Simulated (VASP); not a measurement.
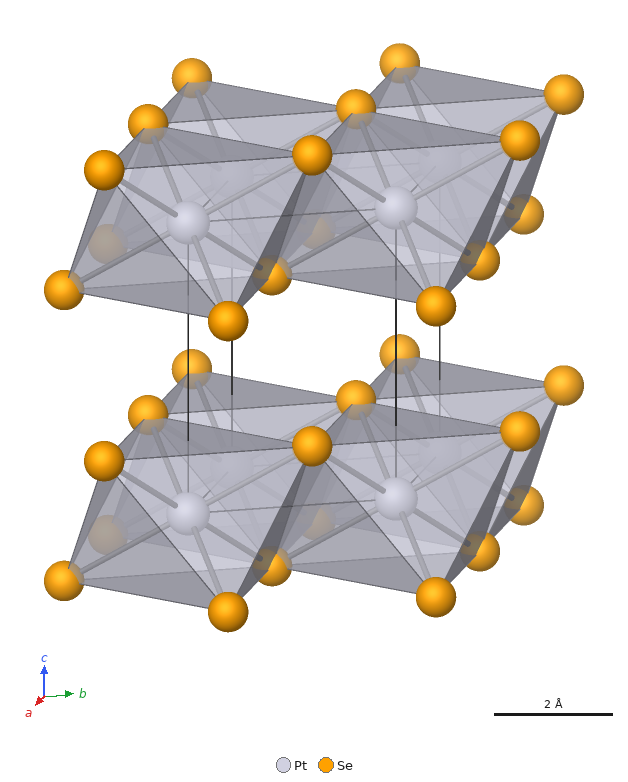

Fig. 1: The input geometry (polyhedral view of the cell of the calculation, seen slightly off an axis; polyhedra are completed across the faces of the cell). An atom can appear more than once, as a periodic image.

## Geometry relaxation, with input and output: PtSe₂ (part 1 of 6)

The run: geometry relaxation of PtSe₂ (P-3m1, 3 atoms in the cell). Method and program: Kohn-Sham DFT of a periodic cell, PBE, VASP PAW PBE potentials, recommended, no spin polarisation (VASP 6.6.1).

The structure derives from an entry of the Crystallography Open Database.

INCAR
```
ALGO     = Fast           # electronic algorithm
EDIFF    = 1E-7           # SCF threshold, eV
EDIFFG   = -0.002         # ionic threshold
ENCUT    = 520            # plane-wave cutoff, eV
GGA      = PE             # functional
IBRION   = 2              # ionic algorithm
ISIF     = 3              # what is computed and relaxed
ISMEAR   = 0              # smearing method
LASPH    = T              # aspherical terms in the spheres
LCHARG   = F              # write CHGCAR
LREAL    = F              # projectors in reciprocal space
LWAVE    = F              # write WAVECAR
NELM     = 100            # most SCF steps
NSW      = 80             # ionic steps
PREC     = Accurate       # precision mode
SIGMA    = 0.02           # smearing width, eV
```

KPOINTS
```
k-points
0
Gamma
  9 9 6
```

POSCAR
```
PtSe2
1.0
    3.7240000000      0.0000000000      0.0000000000
   -1.8620000000      3.2250786000      0.0000000000
    0.0000000000      0.0000000000      5.0620000000
Pt Se
1 2
Direct
    0.0000000000      0.0000000000      0.0000000000
    0.3333333300      0.6666666700      0.2500000000
    0.6666666700      0.3333333300      0.7500000000
```

Hardware: 1 thread of Intel Xeon (Sapphire Rapids), 64 GiB of memory available, shared host.

Run as:
```bash
cat potpaw_PBE.64/Pt/POTCAR potpaw_PBE.64/Se/POTCAR > POTCAR
mpirun -np 1 vasp_std > vasp.out
```

OSZICAR
```
N       E                     dE             d eps       ncg     rms          rms(c)
DAV:   1     0.116161213957E+03    0.11616E+03   -0.10238E+04  1884   0.129E+03
DAV:   2    -0.997624904026E+01   -0.12614E+03   -0.12293E+03  2364   0.236E+02
DAV:   3    -0.149425990622E+02   -0.49664E+01   -0.49464E+01  2322   0.503E+01
DAV:   4    -0.149798041859E+02   -0.37205E-01   -0.37200E-01  2259   0.474E+00
DAV:   5    -0.149802276614E+02   -0.42348E-03   -0.42347E-03  2365   0.475E-01    0.131E+01
RMM:   6    -0.143872024029E+02    0.59303E+00   -0.39079E+00  1860   0.127E+01    0.763E+00
RMM:   7    -0.142023101767E+02    0.18489E+00   -0.42191E-01  1860   0.480E+00    0.403E+00
RMM:   8    -0.141868245156E+02    0.15486E-01   -0.38331E-02  1860   0.145E+00    0.609E-01
RMM:   9    -0.141850897518E+02    0.17348E-02   -0.92354E-03  1860   0.715E-01    0.146E-01
RMM:  10    -0.141852944252E+02   -0.20467E-03   -0.14031E-03  1864   0.296E-01    0.646E-02
RMM:  11    -0.141853191141E+02   -0.24689E-04   -0.61241E-04  1866   0.158E-01    0.257E-02
RMM:  12    -0.141853159107E+02    0.32035E-05   -0.10069E-04  1881   0.712E-02    0.167E-02
RMM:  13    -0.141853167168E+02   -0.80618E-06   -0.23268E-05  1904   0.290E-02    0.696E-03
RMM:  14    -0.141853163944E+02    0.32248E-06   -0.36961E-06  1876   0.135E-02    0.313E-03
RMM:  15    -0.141853163065E+02    0.87885E-07   -0.11147E-06  1685   0.648E-03    0.164E-03
RMM:  16    -0.141853162730E+02    0.33446E-07   -0.19831E-07  1248   0.304E-03
   1 F= -.14185316E+02 E0= -.14185238E+02  d E =-.141853E+02
       N       E                     dE             d eps       ncg     rms          rms(c)
DAV:   1    -0.166670578616E+02   -0.24817E+01   -0.49891E+01  1937   0.629E+01    0.122E+01
RMM:   2    -0.147381619945E+02    0.19289E+01   -0.78120E+00  1860   0.204E+01    0.804E+00
RMM:   3    -0.141880595384E+02    0.55010E+00   -0.86051E-01  1860   0.677E+00    0.436E+00
RMM:   4    -0.140990594141E+02    0.89000E-01   -0.27286E-01  1860   0.343E+00    0.295E+00
RMM:   5    -0.140851572032E+02    0.13902E-01   -0.10091E-01  1860   0.172E+00    0.819E-01
RMM:   6    -0.140867027487E+02   -0.15455E-02   -0.14528E-02  1869   0.757E-01    0.199E-01
RMM:   7    -0.140869201125E+02   -0.21736E-03   -0.22419E-03  1863   0.318E-01    0.628E-02
RMM:   8    -0.140869756034E+02   -0.55491E-04   -0.54579E-04  1880   0.141E-01    0.193E-02
RMM:   9    -0.140869873324E+02   -0.11729E-04   -0.12800E-04  1915   0.636E-02    0.662E-03
RMM:  10    -0.140869894324E+02   -0.21000E-05   -0.23173E-05  1940   0.306E-02    0.545E-03
RMM:  11    -0.140869903341E+02   -0.90166E-06   -0.55453E-06  1861   0.158E-02    0.719E-03
RMM:  12    -0.140869900628E+02    0.27135E-06   -0.26638E-06  1860   0.106E-02    0.182E-03
RMM:  13    -0.140869901208E+02   -0.58094E-07   -0.55285E-07  1486   0.456E-03
   2 F= -.14086990E+02 E0= -.14086902E+02  d E =0.983262E-01
       N       E                     dE             d eps       ncg     rms          rms(c)
DAV:   1    -0.152515920063E+02   -0.11646E+01   -0.19244E+01  1895   0.402E+01    0.645E+00
RMM:   2    -0.144894661431E+02    0.76213E+00   -0.34668E+00  1860   0.131E+01    0.316E+00
RMM:   3    -0.142905792957E+02    0.19889E+00   -0.34842E-01  1860   0.414E+00    0.108E+00
RMM:   4    -0.142565880793E+02    0.33991E-01   -0.18561E-01  1860   0.260E+00    0.457E-01
RMM:   5    -0.142579997814E+02   -0.14117E-02   -0.15903E-02  1868   0.855E-01    0.416E-01
RMM:   6    -0.142586781387E+02   -0.67836E-03   -0.23566E-03  1870   0.324E-01    0.184E-01
RMM:   7    -0.142587094989E+02   -0.31360E-04   -0.95603E-04  1861   0.202E-01    0.286E-02
RMM:   8    -0.142587258825E+02   -0.16384E-04   -0.24671E-04  1880   0.994E-02    0.224E-02
RMM:   9    -0.142587290328E+02   -0.31503E-05   -0.48294E-05  1900   0.455E-02    0.959E-03
RMM:  10    -0.142587290196E+02    0.13210E-07   -0.11233E-05  1866   0.225E-02    0.356E-03
RMM:  11    -0.142587291230E+02   -0.10345E-06   -0.27893E-06  1832   0.103E-02    0.172E-03
RMM:  12    -0.142587291176E+02    0.54263E-08   -0.64795E-07  1509   0.519E-03
   3 F= -.14258729E+02 E0= -.14258658E+02  d E =-.734128E-01
       N       E                     dE             d eps       ncg     rms          rms(c)
DAV:   1    -0.142589343572E+02   -0.20523E-03   -0.32550E-03  2322   0.522E-01    0.797E-02
RMM:   2    -0.142588053279E+02    0.12903E-03   -0.54222E-04  1860   0.166E-01    0.459E-02
RMM:   3    -0.142587759383E+02    0.29390E-04   -0.54653E-05  1860   0.523E-02    0.199E-02
RMM:   4    -0.142587714082E+02    0.45301E-05   -0.35634E-05  1860   0.365E-02    0.756E-03
RMM:   5    -0.142587718021E+02   -0.39385E-06   -0.26415E-06  1865   0.116E-02    0.386E-03
RMM:   6    -0.142587719858E+02   -0.18373E-06   -0.44975E-07  1439   0.418E-03    0.150E-03
RMM:   7    -0.142587720039E+02   -0.18108E-07   -0.11389E-07  1163   0.201E-03
   4 F= -.14258772E+02 E0= -.14258701E+02  d E =-.734557E-01
       N       E                     dE             d eps       ncg     rms          rms(c)
DAV:   1    -0.142588946233E+02   -0.12264E-03   -0.27875E-03  1965   0.483E-01    0.739E-02
RMM:   2    -0.142587836443E+02    0.11098E-03   -0.46433E-04  1860   0.154E-01    0.425E-02
RMM:   3    -0.142587584907E+02    0.25154E-04   -0.46092E-05  1860   0.484E-02    0.185E-02
RMM:   4    -0.142587546125E+02    0.38782E-05   -0.30154E-05  1860   0.337E-02    0.694E-03
RMM:   5    -0.142587549514E+02   -0.33899E-06   -0.21548E-06  1864   0.107E-02    0.352E-03
RMM:   6    -0.142587551075E+02   -0.15605E-06   -0.35073E-07  1373   0.378E-03    0.139E-03
RMM:   7    -0.142587551205E+02   -0.12968E-07   -0.92678E-08  1111   0.181E-03
   5 F= -.14258755E+02 E0= -.14258684E+02  d E =-.734388E-01
       N       E                     dE             d eps       ncg     rms          rms(c)
DAV:   1    -0.142612072680E+02   -0.24522E-02   -0.75622E-02  1860   0.200E+00    0.234E-01
RMM:   2    -0.142602230884E+02    0.98418E-03   -0.59866E-03  1860   0.584E-01    0.112E-01
RMM:   3    -0.142599957122E+02    0.22738E-03   -0.64797E-04  1860   0.195E-01    0.469E-02
RMM:   4    -0.142599456908E+02    0.50021E-04   -0.29897E-04  1860   0.105E-01    0.224E-02
RMM:   5    -0.142599493656E+02   -0.36748E-05   -0.27623E-05  1861   0.363E-02    0.110E-02
RMM:   6    -0.142599506576E+02   -0.12920E-05   -0.52659E-06  1864   0.145E-02    0.457E-03
RMM:   7    -0.142599508661E+02   -0.20850E-06   -0.10503E-06  1827   0.735E-03    0.111E-03
RMM:   8    -0.142599509415E+02   -0.75423E-07   -0.28256E-07  1315   0.324E-03
   6 F= -.14259951E+02 E0= -.14259878E+02  d E =-.119582E-02
       N       E                     dE             d eps       ncg     rms          rms(c)
DAV:   1    -0.142742683426E+02   -0.14317E-01   -0.67757E-01  1860   0.600E+00    0.731E-01
RMM:   2    -0.142662260070E+02    0.80423E-02   -0.55889E-02  1860   0.178E+00    0.442E-01
RMM:   3    -0.142634196571E+02    0.28063E-02   -0.69433E-03  1860   0.641E-01    0.149E-01
RMM:   4    -0.142628739566E+02    0.54570E-03   -0.27435E-03  1860   0.326E-01    0.764E-02
RMM:   5    -0.142629106587E+02   -0.36702E-04   -0.33185E-04  1861   0.120E-01    0.338E-02
RMM:   6    -0.142629237280E+02   -0.13069E-04   -0.51868E-05  1866   0.464E-02    0.141E-02
RMM:   7    -0.142629251458E+02   -0.14178E-05   -0.10906E-05  1865   0.230E-02    0.310E-03
RMM:   8    -0.142629255641E+02   -0.41825E-06   -0.28614E-06  1842   0.100E-02    0.223E-03
RMM:   9    -0.142629256740E+02   -0.10997E-06   -0.44894E-07  1439   0.456E-03    0.599E-04
RMM:  10    -0.142629256921E+02   -0.18102E-07   -0.13343E-07  1206   0.227E-03
   7 F= -.14262926E+02 E0= -.14262785E+02  d E =-.417057E-02
       N       E                     dE             d eps       ncg     rms          rms(c)
DAV:   1    -0.143121713976E+02   -0.49246E-01   -0.26905E+00  1860   0.119E+01    0.148E+00
RMM:   2    -0.142803899070E+02    0.31781E-01   -0.21965E-01  1860   0.354E+00    0.795E-01
RMM:   3    -0.142696992426E+02    0.10691E-01   -0.25802E-02  1860   0.124E+00    0.333E-01
RMM:   4    -0.142676903891E+02    0.20089E-02   -0.11201E-02  1860   0.621E-01    0.149E-01
RMM:   5    -0.142678384587E+02   -0.14807E-03   -0.10448E-03  1863   0.217E-01    0.739E-02
RMM:   6    -0.142678904488E+02   -0.51990E-04   -0.21548E-04  1862   0.893E-02    0.248E-02
RMM:   7    -0.142678963515E+02   -0.59027E-05   -0.40221E-05  1870   0.445E-02    0.728E-03
RMM:   8    -0.142678976328E+02   -0.12813E-05   -0.95154E-06  1876   0.190E-02    0.313E-03
RMM:   9    -0.142678979080E+02   -0.27520E-06   -0.16129E-06  1778   0.857E-03    0.534E-04
RMM:  10    -0.142678978870E+02    0.20978E-07   -0.49564E-07  1426   0.437E-03
   8 F= -.14267898E+02 E0= -.14267847E+02  d E =-.914277E-02
       N       E                     dE             d eps       ncg     rms          rms(c)
DAV:   1    -0.144470905323E+02   -0.17919E+00   -0.10596E+01  1860   0.237E+01    0.306E+00
RMM:   2    -0.143130866758E+02    0.13400E+00   -0.85513E-01  1860   0.704E+00    0.144E+00
RMM:   3    -0.142773355909E+02    0.35751E-01   -0.94522E-02  1860   0.238E+00    0.634E-01
RMM:   4    -0.142694445043E+02    0.78911E-02   -0.40876E-02  1860   0.120E+00    0.331E-01
RMM:   5    -0.142699703912E+02   -0.52589E-03   -0.47442E-03  1863   0.445E-01    0.138E-01
RMM:   6    -0.142701845486E+02   -0.21416E-03   -0.10128E-03  1863   0.192E-01    0.466E-02
RMM:   7    -0.142702042343E+02   -0.19686E-04   -0.18022E-04  1869   0.925E-02    0.152E-02
RMM:   8    -0.142702090194E+02   -0.47851E-05   -0.40398E-05  1883   0.387E-02    0.526E-03
RMM:   9    -0.142702098474E+02   -0.82802E-06   -0.66895E-06  1871   0.172E-02    0.162E-03
RMM:  10    -0.142702099969E+02   -0.14948E-06   -0.21651E-06  1776   0.886E-03    0.999E-04
RMM:  11    -0.142702100074E+02   -0.10452E-07   -0.37523E-07  1382   0.403E-03
   9 F= -.14270210E+02 E0= -.14270206E+02  d E =-.114549E-01
       N       E                     dE             d eps       ncg     rms          rms(c)
DAV:   1    -0.142721410164E+02   -0.19310E-02   -0.47282E-02  2105   0.162E+00    0.200E-01
RMM:   2    -0.142712102113E+02    0.93081E-03   -0.42295E-03  1860   0.472E-01    0.103E-01
RMM:   3    -0.142710097680E+02    0.20044E-03   -0.55891E-04  1860   0.174E-01    0.398E-02
RMM:   4    -0.142709669808E+02    0.42787E-04   -0.30436E-04  1860   0.953E-02    0.197E-02
RMM:   5    -0.142709696659E+02   -0.26851E-05   -0.23149E-05  1861   0.331E-02    0.954E-03
RMM:   6    -0.142709705535E+02   -0.88761E-06   -0.48107E-06  1871   0.134E-02    0.337E-03
RMM:   7    -0.142709707109E+02   -0.15742E-06   -0.87772E-07  1759   0.625E-03    0.119E-03
RMM:   8    -0.142709707976E+02   -0.86742E-07   -0.23989E-07  1295   0.280E-03
  10 F= -.14270971E+02 E0= -.14270970E+02  d E =-.760790E-03
       N       E                     dE             d eps       ncg     rms          rms(c)
DAV:   1    -0.142835705616E+02   -0.12600E-01   -0.42229E-01  1860   0.483E+00    0.603E-01
RMM:   2    -0.142752503216E+02    0.83202E-02   -0.36992E-02  1860   0.141E+00    0.305E-01
RMM:   3    -0.142734851159E+02    0.17652E-02   -0.48047E-03  1860   0.512E-01    0.121E-01
RMM:   4    -0.142730974218E+02    0.38769E-03   -0.26715E-03  1860   0.283E-01    0.603E-02
RMM:   5    -0.142731233609E+02   -0.25939E-04   -0.20008E-04  1861   0.984E-02    0.282E-02
RMM:   6    -0.142731315523E+02   -0.81914E-05   -0.41056E-05  1869   0.397E-02    0.976E-03
RMM:   7    -0.142731327478E+02   -0.11956E-05   -0.75898E-06  1872   0.185E-02    0.354E-03
RMM:   8    -0.142731330872E+02   -0.33934E-06   -0.19369E-06  1785   0.814E-03    0.996E-04
RMM:   9    -0.142731331411E+02   -0.53944E-07   -0.35624E-07  1378   0.377E-03
  11 F= -.14273133E+02 E0= -.14273133E+02  d E =-.292313E-02
       N       E                     dE             d eps       ncg     rms          rms(c)
DAV:   1    -0.143180332670E+02   -0.44900E-01   -0.16636E+00  1860   0.959E+00    0.121E+00
RMM:   2    -0.142853254334E+02    0.32708E-01   -0.14441E-01  1860   0.280E+00    0.607E-01
RMM:   3    -0.142783842963E+02    0.69411E-02   -0.18783E-02  1860   0.101E+00    0.244E-01
RMM:   4    -0.142768220258E+02    0.15623E-02   -0.10674E-02  1860   0.563E-01    0.124E-01
RMM:   5    -0.142769305268E+02   -0.10850E-03   -0.80670E-04  1862   0.197E-01    0.558E-02
RMM:   6    -0.142769639804E+02   -0.33454E-04   -0.16725E-04  1868   0.799E-02    0.187E-02
RMM:   7    -0.142769686885E+02   -0.47081E-05   -0.31113E-05  1874   0.371E-02    0.710E-03
RMM:   8    -0.142769696895E+02   -0.10010E-05   -0.78304E-06  1870   0.162E-02    0.177E-03
RMM:   9    -0.142769698343E+02   -0.14479E-06   -0.13540E-06  1721   0.745E-03    0.966E-04
RMM:  10    -0.142769698967E+02   -0.62394E-07   -0.39621E-07  1385   0.383E-03
  12 F= -.14276970E+02 E0= -.14276970E+02  d E =-.675989E-02
       N       E                     dE             d eps       ncg     rms          rms(c)
DAV:   1    -0.144414414688E+02   -0.16447E+00   -0.64531E+00  1860   0.189E+01    0.244E+00
RMM:   2    -0.143155205653E+02    0.12592E+00   -0.54914E-01  1860   0.550E+00    0.120E+00
RMM:   3    -0.142887737274E+02    0.26747E-01   -0.71302E-02  1860   0.197E+00    0.498E-01
RMM:   4    -0.142824050372E+02    0.63687E-02   -0.41956E-02  1860   0.111E+00    0.262E-01
RMM:   5    -0.142828597760E+02   -0.45474E-03   -0.32768E-03  1862   0.393E-01    0.111E-01
RMM:   6    -0.142830011814E+02   -0.14141E-03   -0.72641E-04  1868   0.163E-01    0.345E-02
RMM:   7    -0.142830202234E+02   -0.19042E-04   -0.13093E-04  1876   0.751E-02    0.141E-02
RMM:   8    -0.142830237794E+02   -0.35560E-05   -0.31452E-05  1879   0.323E-02    0.261E-03
RMM:   9    -0.142830243310E+02   -0.55162E-06   -0.58351E-06  1855   0.149E-02    0.169E-03
RMM:  10    -0.142830244922E+02   -0.16125E-06   -0.14241E-06  1796   0.742E-03    0.909E-04
RMM:  11    -0.142830244766E+02    0.15614E-07   -0.40074E-07  1376   0.373E-03
  13 F= -.14283024E+02 E0= -.14283024E+02  d E =-.128145E-01
       N       E                     dE             d eps       ncg     rms          rms(c)
DAV:   1    -0.148758806382E+02   -0.59286E+00   -0.24298E+01  1860   0.365E+01    0.498E+00
RMM:   2    -0.144125972503E+02    0.46328E+00   -0.19829E+00  1860   0.106E+01    0.234E+00
RMM:   3    -0.143144522413E+02    0.98145E-01   -0.25226E-01  1860   0.372E+00    0.104E+00
RMM:   4    -0.142879027194E+02    0.26550E-01   -0.15420E-01  1860   0.210E+00    0.596E-01
RMM:   5    -0.142896456230E+02   -0.17429E-02   -0.14469E-02  1862   0.795E-01    0.224E-01
RMM:   6    -0.142903068163E+02   -0.66119E-03   -0.37484E-03  1871   0.348E-01    0.604E-02
RMM:   7    -0.142903836652E+02   -0.76849E-04   -0.60092E-04  1879   0.158E-01    0.277E-02
RMM:   8    -0.142903990781E+02   -0.15413E-04   -0.12587E-04  1890   0.650E-02    0.396E-03
RMM:   9    -0.142904017057E+02   -0.26275E-05   -0.26346E-05  1909   0.303E-02    0.278E-03
RMM:  10    -0.142904021601E+02   -0.45448E-06   -0.48178E-06  1920   0.136E-02    0.150E-03
RMM:  11    -0.142904022261E+02   -0.66014E-07   -0.12916E-06  1634   0.647E-03    0.117E-03
RMM:  12    -0.142904022428E+02   -0.16638E-07   -0.24029E-07  1275   0.287E-03
  14 F= -.14290402E+02 E0= -.14290402E+02  d E =-.201922E-01
       N       E                     dE             d eps       ncg     rms          rms(c)
DAV:   1    -0.162440647295E+02   -0.19537E+01   -0.86373E+01  1860   0.686E+01    0.105E+01
RMM:   2    -0.147245534717E+02    0.15195E+01   -0.66006E+00  1860   0.197E+01    0.440E+00
RMM:   3    -0.144022082035E+02    0.32235E+00   -0.75162E-01  1860   0.651E+00    0.227E+00
RMM:   4    -0.142916488178E+02    0.11056E+00   -0.45082E-01  1864   0.363E+00    0.152E+00
RMM:   5    -0.142894395884E+02    0.22092E-02   -0.91924E-02  1871   0.173E+00    0.442E-01
RMM:   6    -0.142928211780E+02   -0.33816E-02   -0.23226E-02  1870   0.829E-01    0.128E-01
RMM:   7    -0.142932123869E+02   -0.39121E-03   -0.34514E-03  1873   0.370E-01    0.548E-02
RMM:   8    -0.142933171041E+02   -0.10472E-03   -0.67881E-04  1888   0.151E-01    0.178E-02
RMM:   9    -0.142933313071E+02   -0.14203E-04   -0.15287E-04  1907   0.733E-02    0.671E-03
RMM:  10    -0.142933340376E+02   -0.27305E-05   -0.27714E-05  1990   0.320E-02    0.476E-03
RMM:  11    -0.142933343481E+02   -0.31042E-06   -0.64897E-06  1935   0.143E-02    0.112E-03
RMM:  12    -0.142933344610E+02   -0.11291E-06   -0.13168E-06  1663   0.628E-03    0.475E-04
RMM:  13    -0.142933345097E+02   -0.48769E-07   -0.25886E-07  1275   0.288E-03
  15 F= -.14293335E+02 E0= -.14293335E+02  d E =-.231245E-01
       N       E                     dE             d eps       ncg     rms          rms(c)
DAV:   1    -0.143803005822E+02   -0.86966E-01   -0.10143E+01  1916   0.211E+01    0.228E+00
RMM:   2    -0.143102426970E+02    0.70058E-01   -0.32942E-01  1860   0.386E+00    0.894E-01
RMM:   3    -0.142877152568E+02    0.22527E-01   -0.76622E-02  1860   0.180E+00    0.454E-01
RMM:   4    -0.142837302235E+02    0.39850E-02   -0.38136E-02  1862   0.978E-01    0.264E-01
RMM:   5    -0.142840874304E+02   -0.35721E-03   -0.38670E-03  1860   0.431E-01    0.111E-01
RMM:   6    -0.142843146644E+02   -0.22723E-03   -0.11431E-03  1887   0.198E-01    0.205E-02
RMM:   7    -0.142843500543E+02   -0.35390E-04   -0.25417E-04  1888   0.891E-02    0.139E-02
RMM:   8    -0.142843573685E+02   -0.73142E-05   -0.38823E-05  1880   0.419E-02    0.243E-03
RMM:   9    -0.142843585735E+02   -0.12051E-05   -0.10920E-05  1883   0.190E-02    0.261E-03
RMM:  10    -0.142843587470E+02   -0.17349E-06   -0.19409E-06  1744   0.798E-03    0.226E-03
RMM:  11    -0.142843587002E+02    0.46799E-07   -0.43350E-07  1361   0.360E-03
  16 F= -.14284359E+02 E0= -.14284359E+02  d E =0.897581E-02
```

The PBE cell relaxation behind this (3 atoms in its input) needed 20 min of wall time on one MPI rank of Intel Xeon Platinum 8488C (Sapphire Rapids). The machine was shared, so the time is rough.
